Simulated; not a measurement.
# O vacancy in Y₆WO₁₂: how the atoms around it move

An O vacancy in Y₆WO₁₂, a crystal with space group R3̄: neutral, in a supercell of 56 atoms. The atoms were relaxed with PBEsol.

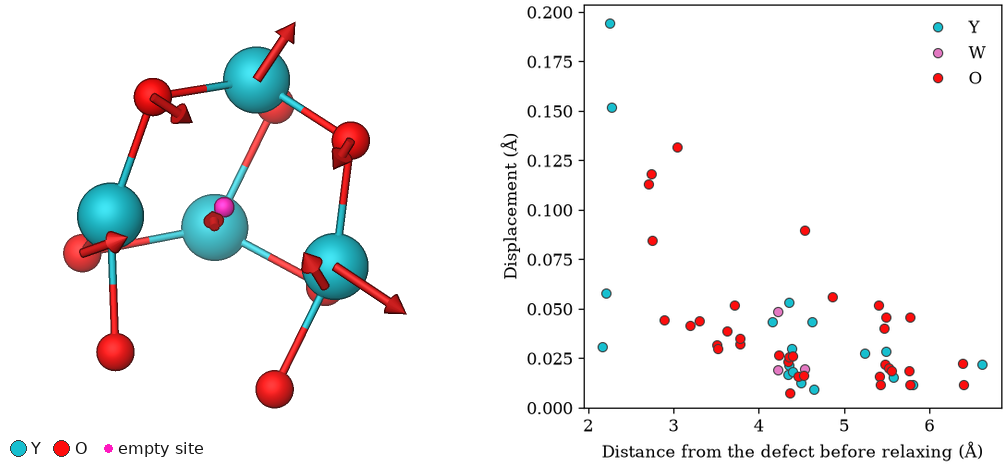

Left: the surroundings of the defect before relaxing, with arrows 8 times as long as the displacements. Right: how far each atom moves.

The nearest neighbours of the empty site are four Y. Their distance from it grows from 2.23 to 2.33 Å on average. The largest displacement is 0.19 Å; beyond 4.6 Å, half the shortest distance between a defect and its periodic image, no atom moves by more than 0.06 Å.

The run (relaxation of atoms, PBEsol, Y18W3O35, 56 atoms, k-mesh 1×1×1, cutoff 420 eV) took 72 s on 4 threads of Arm Neoverse V2, shared host.
